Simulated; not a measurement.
# Relaxation around Cd on the Al site in AlN

Cd on the Al site in AlN, a crystal with space group P6₃mc: neutral, in a supercell of 72 atoms whose total spin moment was set to 1 μB. The atoms were relaxed with r²SCAN.

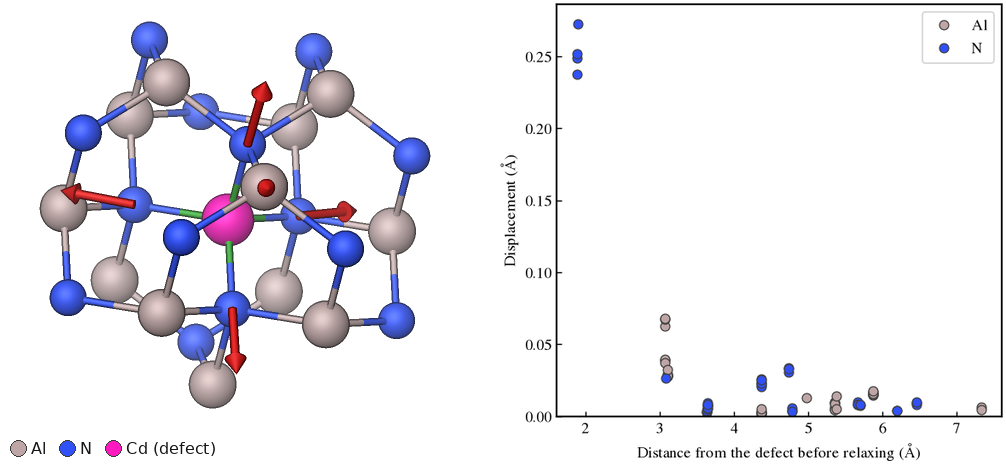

Left: the surroundings of the defect before relaxing, with arrows 6 times as long as the displacements. Right: how far each other atom moves.

The nearest neighbours of the Cd atom are four N. Their distance from it grows from 1.89 to 2.14 Å on average. They don't all do so alike: afterwards they lie between 2.12 and 2.21 Å away. The largest displacement of another atom is 0.27 Å; beyond 4.7 Å, half the shortest distance between a defect and its periodic image, no atom moves by more than 0.04 Å.

The run (relaxation of atoms, r2SCAN, spin-polarised, Al35CdN36, 72 atoms, k-mesh 1×1×1, cutoff 500 eV) took 4.4 min on 4 threads of Arm Neoverse V1, shared host.
